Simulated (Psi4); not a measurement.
# HF/3-21G run of C4H4 (1-buten-3-yne)

Aim: the vertical ionisation energy of C4H4 (1-buten-3-yne) at HF/3-21G, from 2 runs. 

The calculation is run with Psi4 1.11.

**The experiment to reproduce.**

NIST CCCBDB quotes, for the gas: dipole moment 0.22 D.

The results are compared with them further down.

## Step 1: The system as given

The species is C4H4 (8 atoms), meant as a singlet with charge 0. SMILES: `C#CC=C`. The coordinates come from a PBE0-D4/def2-TZVP relaxation.

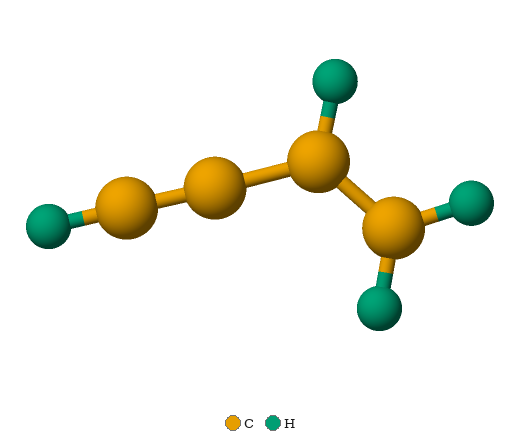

Viewed from a chosen angle; carbon amber, hydrogen teal.

## Step 2: The energy at HF/3-21G

The input, c4h4.in:

```
memory 2200 MB

molecule molecule1 {
  0 1
  C     -1.091410     1.580200    -0.894340
  C     -0.344360     0.836000    -0.315100
  C      0.557310    -0.009980     0.378930
  C      0.447630    -1.336260     0.433930
  H     -1.757270     2.231190    -1.409380
  H      1.379720     0.485740     0.888310
  H      1.169620    -1.929270     0.981270
  H     -0.361240    -1.857610    -0.063610
  symmetry c1
}

set globals {
  puream        true
  e_convergence 1e-09
  d_convergence 1e-08
  scf_type      pk
}

energy('scf/3-21G')
```

On the command line:

```bash
$ psi4 -n 1 c4h4.in c4h4.out
```

c4h4.out:

```text
[...]
  Running in c1 symmetry.
[...]
  Nuclear repulsion =   90.450175795155275
[...]
  Multiplicity = 1
[...]
  Nalpha       = 14
  Nbeta        = 14
[...]
    Number of basis functions: 44
[...]
   @RHF iter   1:  -152.81615065323956   -9.89544e-01   5.37800e-03 DIIS/ADIIS
[...]
   @RHF iter  12:  -152.85510532811577   -1.16529e-12   4.86680e-09 DIIS
[...]
    Orbital Energies [Eh]
    ---------------------
    Doubly Occupied:
       1A    -11.204530     2A    -11.189230     3A    -11.185852
       4A    -11.176823     5A     -1.090559     6A     -1.008769
       7A     -0.838825     8A     -0.717718     9A     -0.675971
      10A     -0.624287    11A     -0.536035    12A     -0.468522
      13A     -0.395712    14A     -0.342301
[...]
  @RHF Final Energy:  -152.85510532811577
   => Energetics <=
    Nuclear Repulsion Energy =             90.4501757951552747
    One-Electron Energy =                -383.7002942207309957
    Two-Electron Energy =                 140.3950130974599233
    Total Energy =                       -152.8551053281157692
[...]
 Multipole Moments:
 ------------------------------------------------------------------------------------
     Multipole            Electronic (a.u.)      Nuclear  (a.u.)        Total (a.u.)
 ------------------------------------------------------------------------------------
 L = 1.  Multiply by 2.5417464519 to convert [e a0] to [Debye]
 Dipole X            :         -0.6717062            0.7451945            0.0734883
 Dipole Y            :          1.6928769           -1.8506709           -0.1577940
 Dipole Z            :         -0.6206993            0.6859619            0.0652626
 Magnitude           :                                                    0.1858997
[...]
```

Wall time 4.8 s (1 thread of Intel Xeon at 2.50GHz (Skylake/Cascade Lake), shared host); peak memory 0.19 GiB.

## Step 3: The doublet cation at the same level

The input, job.in:

```
memory 2200 MB

molecule {
  1 2
  C     -1.091410     1.580200    -0.894340
  C     -0.344360     0.836000    -0.315100
  C      0.557310    -0.009980     0.378930
  C      0.447630    -1.336260     0.433930
  H     -1.757270     2.231190    -1.409380
  H      1.379720     0.485740     0.888310
  H      1.169620    -1.929270     0.981270
  H     -0.361240    -1.857610    -0.063610
  symmetry c1
}

set reference uhf
set puream true
set e_convergence 1e-09
set d_convergence 1e-08
set scf_type pk
set maxiter 100

energy_value, wavefunction = energy('hf/3-21G', return_wfn=True)
oeprop(wavefunction, 'QUADRUPOLE', 'MULLIKEN_CHARGES', 'LOWDIN_CHARGES', title='HF')
```

On the command line:

```bash
$ psi4 -n 1 job.in job.out
```

job.out, cut to the lines that bear on the results:

```text
[...]
  Running in c1 symmetry.
[...]
  Nuclear repulsion =   90.450175795155275
[...]
  Multiplicity = 2
[...]
  Nalpha       = 14
  Nbeta        = 13
[...]
    Number of basis functions: 44
[...]
   @UHF iter   1:  -152.51096243247360   -6.84355e-01   4.28065e-03 ADIIS/DIIS
[...]
   @UHF iter  22:  -152.54987950802052   -2.16005e-12   4.98139e-09 DIIS
[...]
   @S^2 Observed:                8.838086734E-01
[...]
  @UHF Final Energy:  -152.54987950802052
   => Energetics <=
    Nuclear Repulsion Energy =             90.4501757951552747
    One-Electron Energy =                -376.2054038511045064
    Two-Electron Energy =                 133.2053485479287360
    Total Energy =                       -152.5498795080205241
  UHF NO Occupations:
  HONO-2 :   12  A 1.9849129
  HONO-1 :   13  A 1.9497636
[...]
 Multipole Moments:
 ------------------------------------------------------------------------------------
     Multipole            Electronic (a.u.)      Nuclear  (a.u.)        Total (a.u.)
 ------------------------------------------------------------------------------------
 L = 1.  Multiply by 2.5417464519 to convert [e a0] to [Debye]
 Dipole X            :         -0.7173470            0.7451945            0.0278474
 Dipole Y            :          1.5237596           -1.8506709           -0.3269113
 Dipole Z            :         -0.6351714            0.6859619            0.0507905
 Magnitude           :                                                    0.3320033
 L = 2.  Multiply by 1.3450342976 to convert [e a0^2] to [Debye ang]
 Quadrupole XX       :        -73.2963922           61.6162839          -11.6801083
 Quadrupole XY       :         66.7587118          -71.9060928           -5.1473809
[...]
  Mulliken Charges: (a.u.)
   Center  Symbol    Alpha    Beta     Spin     Total
       1     C     3.51041  2.59211  0.91830 -0.10253
       2     C     2.78875  3.27456 -0.48581 -0.06332
       3     C     3.10398  3.01172  0.09227 -0.11570
       4     C     3.44398  2.80980  0.63419 -0.25378
       5     H     0.24543  0.29460 -0.04917  0.45997
       6     H     0.30232  0.31636 -0.01404  0.38131
       7     H     0.30090  0.35050 -0.04959  0.34860
       8     H     0.30421  0.35035 -0.04614  0.34544
   Total alpha = 14.00000, Total beta = 13.00000, Total charge =  1.00000
[...]
```

Wall time 4.8 s (1 thread of Intel Xeon at 2.50GHz (Skylake/Cascade Lake), shared host); peak memory 0.19 GiB.

## Step 4: Outcome

Level: HF/3-21G.

| quantity | value |
| --- | --- |
| singlet C4H4: total energy | -152.85511 Eh |
| singlet C4H4: dipole moment | 0.47 D |
| singlet C4H4: HOMO energy | -9.31 eV |
| singlet C4H4: LUMO energy | 3.40 eV |
| singlet C4H4: HOMO–LUMO gap | 12.72 eV |
| doublet cation: total energy | -152.54988 Eh |
| doublet cation: HOMO energy (highest over α and β) | -17.61 eV |
| doublet cation: LUMO energy (lowest over α and β) | -7.39 eV |
| doublet cation: ⟨S²⟩ | 0.884 |
| vertical ionisation energy (to the doublet cation) | 8.306 eV |

**Reading.** Removing an electron at fixed nuclei costs 8.31 eV (801 kJ/mol). −ε(HOMO) before ionisation, 9.31 eV, is 1.01 eV above this ionisation energy. At HF/3-21G: Experiment gives 0.22 D for the dipole moment (NIST CCCBDB), so the computed value is 0.25 D (115 %) too high. ⟨S²⟩ (doublet cation) is 0.88 where a pure doublet has 0.75: the reference is spin-contaminated. Mulliken charges (doublet cation) run from -0.25 on C4 to +0.46 on H5.
